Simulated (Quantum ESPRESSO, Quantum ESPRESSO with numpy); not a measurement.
# MgO (Periclase): strain of the first free axis against imposed strain, fitted and tested on a withheld row

The database entry behind the starting cell differs from later determinations by our own check (about 0.1 % long), so it need not match the best structure at ambient conditions.

System: MgO (Periclase), 1 Mg and 1 O in the cell. From the study “MgO (Periclase) under biaxial strain, [001] free”.

Method: DFT PBE, scalar-relativistic, plane waves, SSSP efficiency pseudopotentials (Quantum ESPRESSO 7.5). Settings shared by all rows: cutoff 60 Ry, 8×8×8 k-mesh. Under compression the gap changes by +101 meV for each per cent of compression (line through 5 points, worst residual 0 meV). Under tension the gap changes by -139 meV for each per cent of tension (line through 5 points, worst residual 0 meV). The strain splits the valence top: the next level lies 35 meV below it at -1 % and 38 meV below it at +1 %. Without spin–orbit coupling, spacings that are not well above its splitting, and the hole masses, are not those of the real crystal. Semilocal functionals usually give gaps that are too small, and light masses that are too light along with them.

In-plane strain imposed, axis [001] free.

Results; the value marked ? is withheld:

```csv
imposed strain,strain of the first free axis
-0.02,0.01407
-0.015,0.01035
-0.01,0.00678
-0.005,0.00331
0,0.00000
0.005,-0.00331
0.01,-0.00652
0.015,?
0.02,-0.01262
```

**Question.** Fit the rows given and predict the strain of the first free axis at imposed strain = 0.015.

**Law.** Within linear elasticity a free axis answers in proportion to the imposed strain x; a constant takes up the residual stress of the start and a quadratic term the anharmonic part. In symbols, η = c0 + c1 x + c2 x².

**Fit.** Least squares on 8 rows gives c0 = -4.3109e-5, c1 = -0.666206 and c2 = 1.8916.

```
imposed strain  computed        fit  computed − fit
         -0.02   0.01407   0.014038        0.000032
        -0.015   0.01035   0.010376       -0.000026
         -0.01   0.00678   0.006808       -0.000028
        -0.005   0.00331   0.003335       -0.000025
             0   0.00000  -0.000043        0.000043
         0.005  -0.00331  -0.003327        0.000017
          0.01  -0.00652  -0.006516       -0.000004
          0.02  -0.01262  -0.012611       -0.000009
```

The ratio is c1 = -0.666, which is −2C12/C11.

**Prediction.** At imposed strain = 0.015 the law predicts -0.009611. The computed value is -0.00962, 0.000009 below the prediction (0.1 % of it). The row lies between fitted rows, so this is an interpolation. The miss is smaller than the rms residual of the fit, 0.000026.

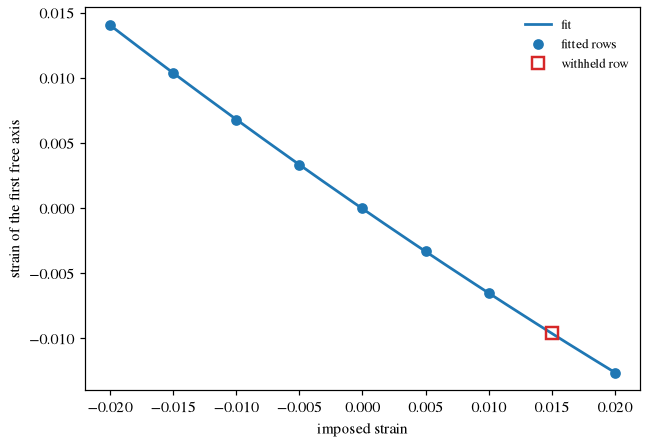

The rows, the fitted law and the withheld row.

Measured cost of this study's runs, whether or not they are used above (Quantum ESPRESSO's pw.x, PBE, MgO, 2 atoms, cutoff 60 Ry), all on 4 MPI ranks of Arm Neoverse V1, shared host:

| run | k-mesh | dense mesh | runs | wall time |
| --- | --- | --- | --- | --- |
| SCF | 8×8×8 | – | 22 | 2.5 to 4.1 s each |
| cell relaxation | 8×8×8 | – | 1 | 9.9 s |
| states at fixed density | 16×16×16 | 16×16×16 | 1 | 12 s |
| bands at fixed density | – | – | 18 | 4.3 to 8.8 s each |
| states at fixed density | 12×12×12 | 12×12×12 | 8 | 13 to 14 s each |

Each time is that of one step. Some steps read the files of earlier runs, which need not all be listed here.

[Launcher and loader lines and one remark on files are left out of these logs.]

[Logs are printed without paths, hosts, clocks, repeated set-up lines and the standing remarks that a program may print on its own settings, such as how far it seeks lower states.]

[Hosts, paths, dates, database ids (printed as entryN), source tags and the programs' standing remarks are cut or masked in the printed files.]
